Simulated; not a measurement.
# Counting the atoms in a cell of CaCd

CaCd, cubic, space group Pm3̄m (No. 221), with a = 3.700 Å. This is the relaxed structure, by LDA.

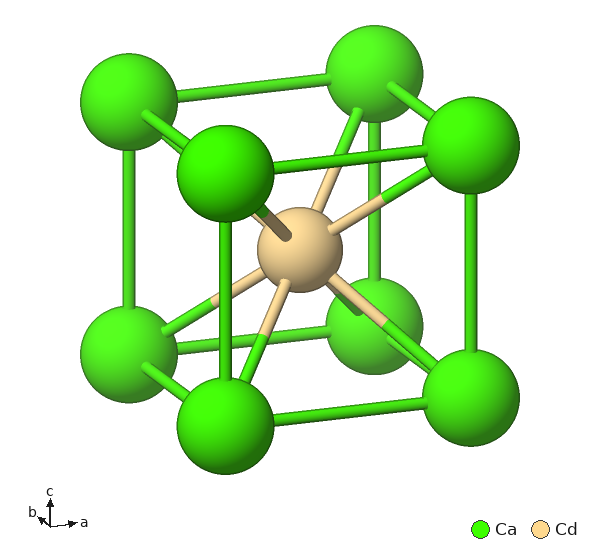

An atom on a face belongs half to this cell, one on an edge a quarter and one at a corner an eighth, since the neighbouring cells share it. That gives:

| element | place | drawn | share of each | atoms |
| --- | --- | --- | --- | --- |
| Ca | at a corner | 8 | 1/8 | 1 |
| Cd | inside | 1 | 1 | 1 |

So the cell holds 1 Ca and 1 Cd, which is one formula unit of CaCd.

Its volume is 50.65 Å³ and the atoms in it weigh 152.49 u, so the density is 152.49 × 1.6605 / 50.65 = 5.00 g/cm³.

The structure is taken as given: this run doesn't tell whether it is the form that the compound takes at room conditions.

Cost of the run (cell relaxation, LDA, CaCd, 2 atoms, k-mesh 10×10×10, cutoff 420 eV): 11 s of wall time on 1 thread of Arm Neoverse V2, shared host.
